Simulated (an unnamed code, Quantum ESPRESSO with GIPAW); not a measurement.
# Assigning the 17O lines of Al2O3

The values are calculated: DFT, PBEsol, plane-wave PAW (pslibrary 1.0.0 recipes), scalar-relativistic, GIPAW shieldings (Quantum ESPRESSO with GIPAW, a patched development version); field gradients by the unnamed code. Shieldings are without the macroscopic shape term, which is common to all sites.

```cif
data_structure
_symmetry_space_group_name_H-M 'P 1'
_symmetry_Int_Tables_number 1
_cell_length_a 2.8843
_cell_length_b 2.8843
_cell_length_c 9.3368
_cell_angle_alpha 90.000
_cell_angle_beta 90.000
_cell_angle_gamma 120.000
_cell_volume 67.27
loop_
_atom_site_label
_atom_site_type_symbol
_atom_site_fract_x
_atom_site_fract_y
_atom_site_fract_z
_atom_site_occupancy
Al1 Al 0.00000 0.00000 0.85150 1
Al2 Al 0.00000 0.00000 0.14850 1
O3 O 0.33333 0.66667 0.77987 1
O4 O 0.66667 0.33333 0.00000 1
O5 O 0.33333 0.66667 0.22013 1
```

The cell is a computed entry of the Materials Project; it need not be the form that is stable at ambient conditions. The coordinates shown are those after relaxation (atoms relaxed).

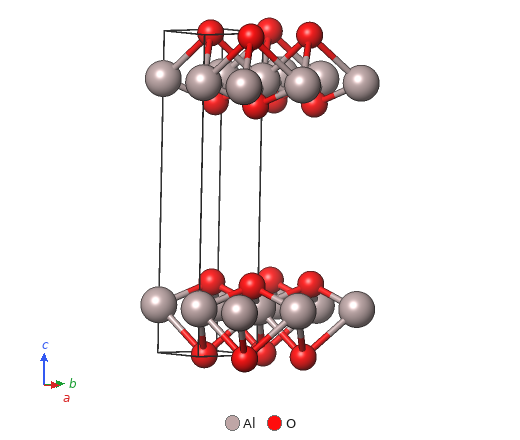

The structure (aluminium light grey, oxygen red). 2×2×1 cells are drawn. Some periodic images of atoms are drawn too.

The O sites:

```csv
site,atom no.,atoms in cell,site symmetry,surroundings,bonds (Å)
O(1),3,2,3m,bound to Al3,1.795
O(2),4,1,-6m2,bound to Al6,2.167
```

The lines, in order of position:

```csv
line,σ_iso (ppm),relative area,span (ppm),skew,|C_Q| (MHz),η_Q
A,185.1,2,10.3,-1.00,2.81,0.00
B,77.6,1,29.1,-1.00,0.78,0.00
```

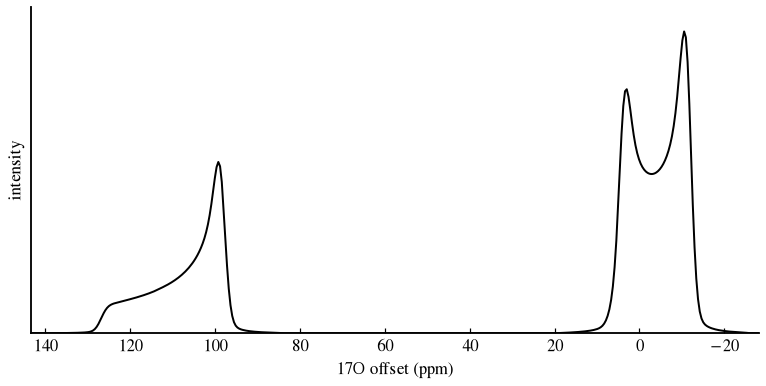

Simulated spectrum: 17O static powder, 18.8 T (108.6 MHz), central transition to second order, lines broadened by 2.8 ppm; the axis counts ppm from the isotropic position of the most shielded site, as −Δσ; rigid lattice, with dipolar and J couplings and satellite transitions left out. Most prominent maxima (ppm: height): 99.2: 0.57, 3.0: 0.81, -10.5: 1.00.

Assign each line to a crystallographic site.

By the calculation: A is O(1) (bound to Al3); B is O(2) (bound to Al6). The areas settle A and B, whose multiplicities are unique.

Wall times in the study that this comes from, which may hold more runs than are used here (PBEsol, Al2O3, 5 atoms, k-mesh 7×7×2), on shared hosts:

| program | run | cutoff | hardware | wall time |
| --- | --- | --- | --- | --- |
| unnamed code | SCF and fields at the nuclei | 420 eV | 4 threads of AMD EPYC 9R45 (Zen 5) | 0.31 s |

Each time is that of one step. Some steps read the files of earlier runs, which need not all be listed here.

[Banner, clock, file and message-heading lines were taken out of the pw.x and gipaw.x logs.]

[Logs are printed without paths, hosts, clocks, repeated set-up lines and the standing remarks that a program may print on its own settings, such as how far it seeks lower states.]

[Hosts, paths, dates, database ids (printed as entryN), source tags and the programs' standing remarks are cut or masked in the printed files.]

[This study's Quantum ESPRESSO runs used a patched development version (8.0dev).]
